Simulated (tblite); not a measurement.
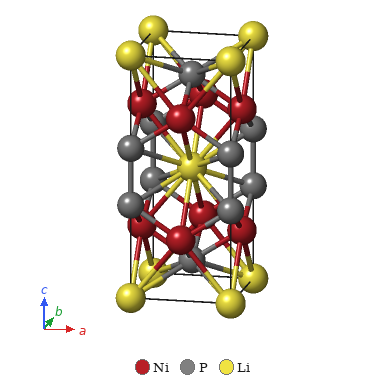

System: LiNi₂P₂, space group I4/mmm (No. 139). The picture shows the conventional cell.

Structure:
```yaml
crystal:
  lattice:
    - [-1.88200, 1.88200, 4.60100]
    - [1.88200, -1.88200, 4.60100]
    - [1.88200, 1.88200, -4.60100]
  atoms:
    - { symbol: Ni, position: [0.25000, 0.75000, 0.50000] }
    - { symbol: Ni, position: [0.75000, 0.25000, 0.50000] }
    - { symbol: P, position: [0.61720, 0.61720, 0.00000] }
    - { symbol: P, position: [0.38280, 0.38280, 0.00000] }
    - { symbol: Li, position: [0.00000, 0.00000, 0.00000] }
```

Method: tight-binding or semiempirical theory, collinear spins; energies at scaled volumes of the given cell, shape and fractions fixed, counted from the fit's minimum, third-order Birch-Murnaghan fit (tblite 0.8.0). Level: GFN1-xTB, collinear spin.

```json
{"setting": "k mesh", "value": "1×1×1"}
{"setting": "occupations", "value": "Fermi–Dirac"}
{"setting": "smearing width", "value": "0.05 eV"}
{"setting": "potentials", "value": "the method's own minimal valence basis"}
{"setting": "fixed cell moment", "value": "0.5 μB"}
{"setting": "program settings", "value": "supercell 2,2,3"}
```

Predict the energy against volume. The volume takes the values 12.25, 12.52, 12.78, 13.04, 13.30, 13.56, 13.82 Å³/atom.

A third-order Birch–Murnaghan fit gives V0 = 13.80 Å³/atom, B0 = 71.8 GPa and B′ = 5.3. The energy falls from 49.63 meV/atom at volume 12.25 Å³/atom to 0.01 meV/atom at 13.82 Å³/atom.

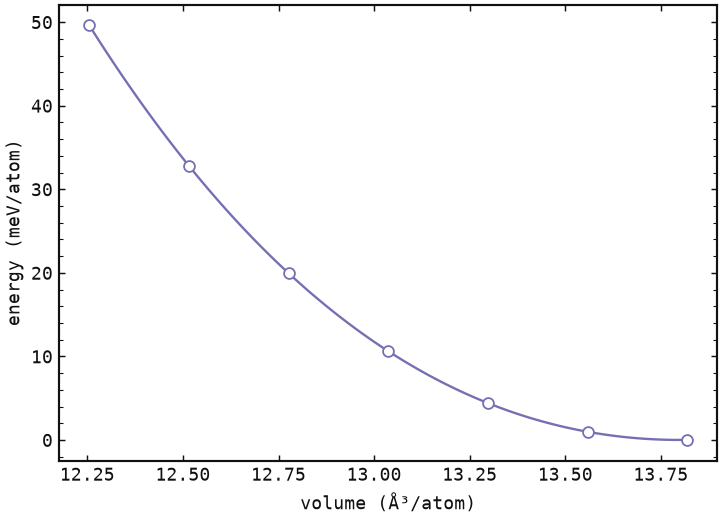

Note: the fit and the printed pressures don't fully agree, or the minimum lies near the end of the range; gamma point supercell; settings unsound, not the property of this crystal; shape and atomic fractions are frozen while scaling, which makes layered, chain and framework solids too stiff.

Cost: 8 timed runs behind this took 11 to 84 s of wall time each (median 12 s), on one thread of Arm Neoverse N1. The hosts were shared, so the times are rough.
